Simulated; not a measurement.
## C: geometry relaxation (part 1 of 4)

The run: geometry relaxation of C (slab, 9 atoms in the cell). Method and program: DFT PBEsol, scalar-relativistic, plane waves, PAW, spin-polarised.

The structure derives from an entry of the Crystallography Open Database. The input holds or restrains some coordinates. Forces given for the steps count only the free coordinates. It belongs to a series of runs on one base structure; here: C put at a top C site. Figures and captions count atoms from 1; the log counts them from 0 in places.

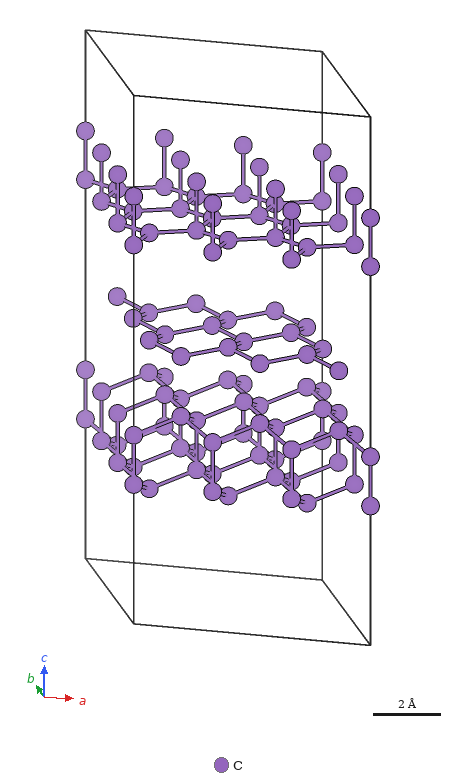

Fig. 1: The starting structure (ball-and-stick view of the 3 × 3 repeat of the cell, with the vacuum cut short, seen slightly off an axis). An atom can appear more than once, as a periodic image. Near neighbours in the periodic cell (some may lie outside the picture): C has 3 C at 1.45 to 1.54 Å; C has 4 C at 1.45 to 1.54 Å; C has 1 C at 1.52 Å.

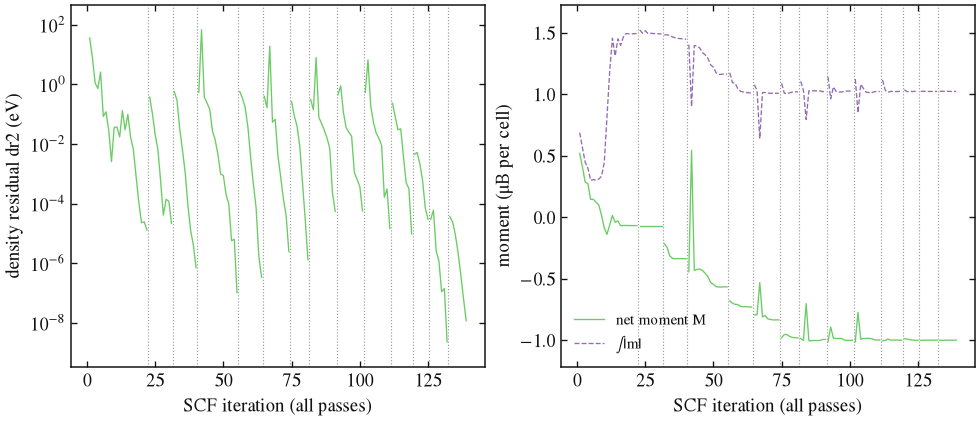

Fig. 2: Convergence of the self-consistent field: density residual dr2 and magnetic moment against the SCF iteration. The dotted lines part the SCF passes of the relaxation: geometry steps, rejected trials and re-solves on a re-selected basis. The 14 passes take 6 to 22 iterations each, 139 in all. The net moment goes from 0.5 to −1.0 μB per cell.

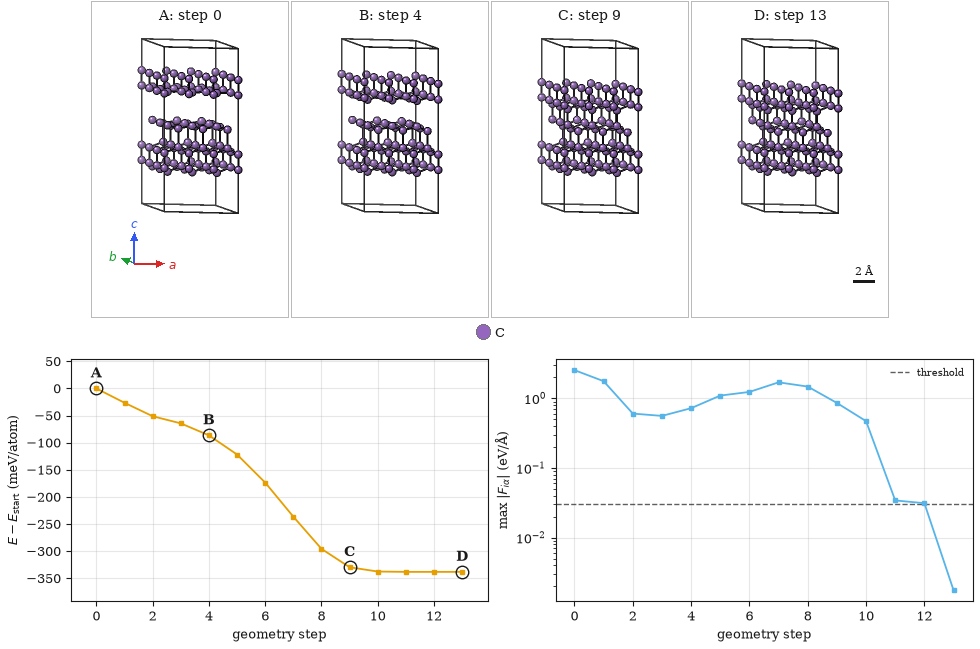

Fig. 3: Frames of the restrained relaxation (ball-and-stick view of the 3 × 3 repeat of the cell, with the vacuum cut short, seen slightly off an axis) above the curves, on which the letters mark them (the first geometry is step 0 here and step 1 in the log).

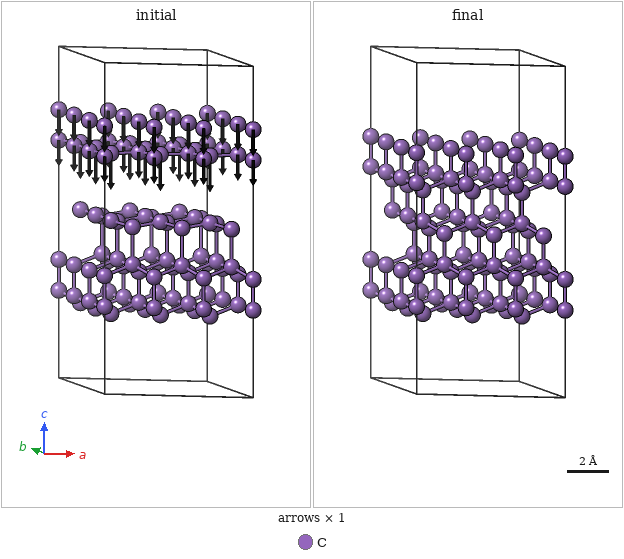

Fig. 4: Before (left) and after (right) the restrained relaxation, at one scale (ball-and-stick view of the 3 × 3 repeat of the cell, with the vacuum cut short, seen slightly off an axis). The black arrows give the displacements, at true length. Over 13 geometry steps the energy falls by 338 meV per atom. The largest force component goes from 2.5 to 0.0018 eV/Å. C7 moves most: 1.84 Å. The lattice vectors keep their values. Distances before and after: C6–C7 3.351 → 1.542 Å, C4–C5 1.873 → 1.542 Å, C7–C8 1.451 → 1.542 Å, C5–C6 1.466 → 1.538 Å. New bonds form: C6–C7 (3.35 → 1.54 Å). Among the angles that change: C7–C8–C9 90.1° → 109.8°, C4–C5–C6 98.1° → 109.4°, C8–C7–C8 120.0° → 109.1°. (Atoms are counted from 1 in the order of the input.)

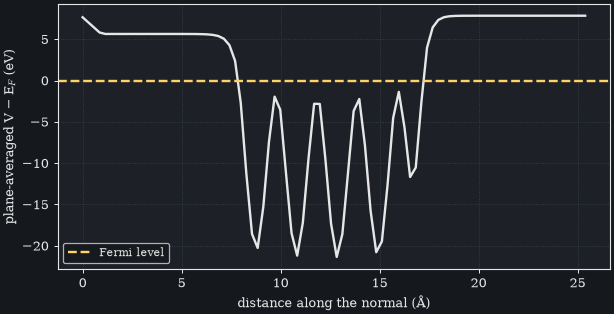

Fig. 5: Plane average of the electrostatic potential energy of an electron across the cell, from the Fermi level. The vacuum level lies 7.85 eV above the Fermi level on the upper side and 5.64 eV on the lower.

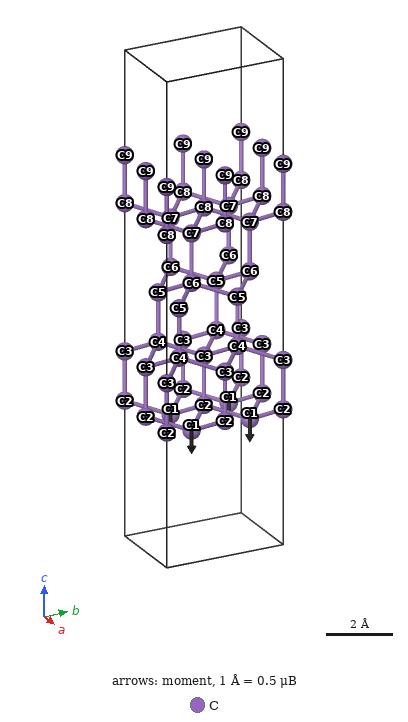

Fig. 6: Magnetic moments of the sites as black arrows (ball-and-stick view of the 2 × 2 repeat of the cell, with the vacuum cut short, seen slightly off an axis; atoms are numbered from 1 in the order of the input); small moments hardly show. The run is collinear, so the axis drawn is arbitrary. Site moments: C1 (−0.37 μB); C3 (−0.06 μB). They are counted near the atoms and needn't add up to the moment of the cell.

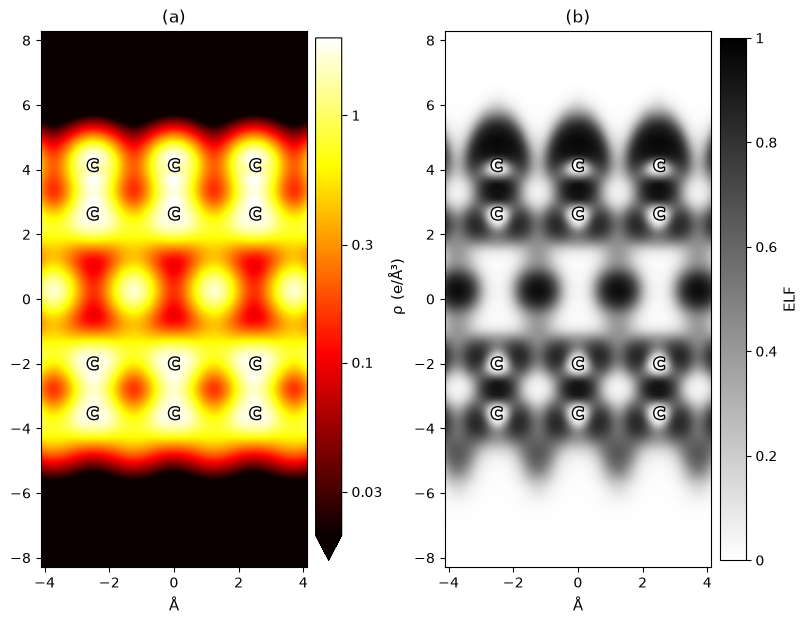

Fig. 7: (a) valence electron density; (b) ELF on the (100) plane of the calculation cell, a cut from vacuum to vacuum. The section cuts through C sites. C–C (1.54 Å): the density is about 1.6 e/Å³ at the midpoint; the ELF peaks at about 0.95 between the atoms (localised, shared-pair bonding). The density dies away to nearly zero in the vacuum. In a PAW calculation such maps are meaningful between the atoms, not at the nuclei.

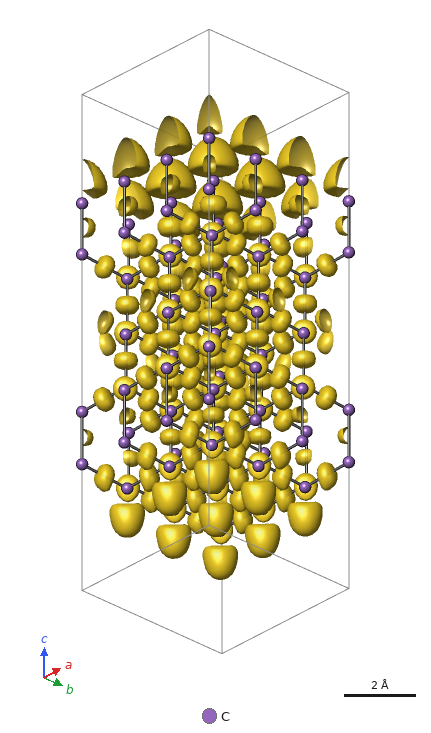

Fig. 8: Isosurface of the ELF at 0.85 (yellow), seen at an oblique angle. Core shells and regions of very low density are left out. Sticks mark near contacts. C–C (1.54 Å): the ELF peaks at about 0.95 between the atoms, which marks a shared electron pair.

The input that produced these results follows, with the program's output.

Input:
```yaml
crystal:
  lattice:
    - [2.5129226041, 0.0, 0.0]
    - [-1.2564613021, 2.1762548129, 0.0]
    - [0.0, 0.0, 25.6683263218]
  atoms:
    - { symbol: C, position: [0.3333333333, 0.6666666667, 0.3311474185] }
    - { symbol: C, position: [0.0, 0.0, 0.3511311203] }
    - { symbol: C, position: [0.0, 0.0, 0.4110822257] }
    - { symbol: C, position: [0.6666666667, 0.3333333333, 0.4310659274] }
    - { symbol: C, position: [0.6666666667, 0.3333333333, 0.5040226029] }
    - { symbol: C, position: [0.3333333333, 0.6666666667, 0.5121056337] }
    - { symbol: C, position: [0.3333333333, 0.6666666667, 0.6426731577] }
    - { symbol: C, position: [0.0, 0.0, 0.6427583019] }
    - { symbol: C, position: [0.0, 0.0, 0.7019752521], spin: 2.0 }
basis:
  ecutwfc: 420
kpoints:
  mp_grid: { grid: [12, 12, 1] }
hamiltonian:
  xc: pbesol
scf:
  occupations: { method: gaussian, width: 0.05 }
output:
  forces: true
  eigenvalues: true
  populations: true
  write_density: true
  write_potential: true
  elf: true
  volumetric_format: npy
magnetization:
  spin_polarized: true
relax:
  adjacent_minimum: "off"
  f_tol: 0.03
  max_steps: 70
  constraints: [{ sites: [0, 1, 2, 3] }]
efield:
  axis: 3
  dipole_correction: true
  ramp_width: 0.04
```

Run as:
```bash
dft run input.yaml --threads 2 --pin off --max-ram 5120MiB --backend cpu --events-out ev --progress --plain --runs-dir out
```

Output:
```
Engine: dft, x86_64-unknown-linux-gnu
Pseudopotentials: kind: paw
Pseudopotential: C, paw, valence charge 4, recommended cutoff 420 eV (normal), C.paw
Functional definition: PBEsol
  exchange = pbesol_x
  correlation = pbesol_c
Crystal: 9 atoms, lattice volume = 140.374 Å³
Basis set: ecut = 420 eV, 2755 PW (Γ), exchange–correlation on 36×36×360 points (8 copies of the dense FFT grid, shifted against one another)
Bands: 28, of which v1, the nominal top of the filled ones, is band 18 counted from 1 (17 counted from 0)
Symmetry: 6 space group operations
k-points: 19 of 144 (time reversal used)
Non-local potential: C, projectors of the file, l = 0: 2, l = 1: 2, l = 2: 1
PAW form: soft (Blöchl's): semilocal exchange-correlation on the pseudo side does not see the compensation charge
PAW frozen core: C, regenerated for the run's functional, and the local potential with it (the file was generated under x = pbe(κ = 0.804, μ = 0.2195149727645171), c = pbe(β = 0.06672455060314922))
PAW one-centre angular grid: C, 110 points (default); XC on 64 Gauss nodes
Initial density: superposition of atomic densities (neutral atoms: chi_scale 0, normalization atom)
Starting moments: Σ|m| = 2 μB on 1 of 9 sites
Initial wavefunctions: pseudopotential atomic-orbital guess
Functional: x = pbesol(κ = 0.804, μ = 0.12345679012345678), c = pbesol(β = 0.046)
```

Time and hardware: the PBEsol relaxation behind this (9 atoms in its input) needed 3.8 min of wall time on 2 threads of Intel Xeon Platinum 8375C (Ice Lake), with a peak memory of 0.5 GiB. The host was shared with other jobs. The program was a development build.
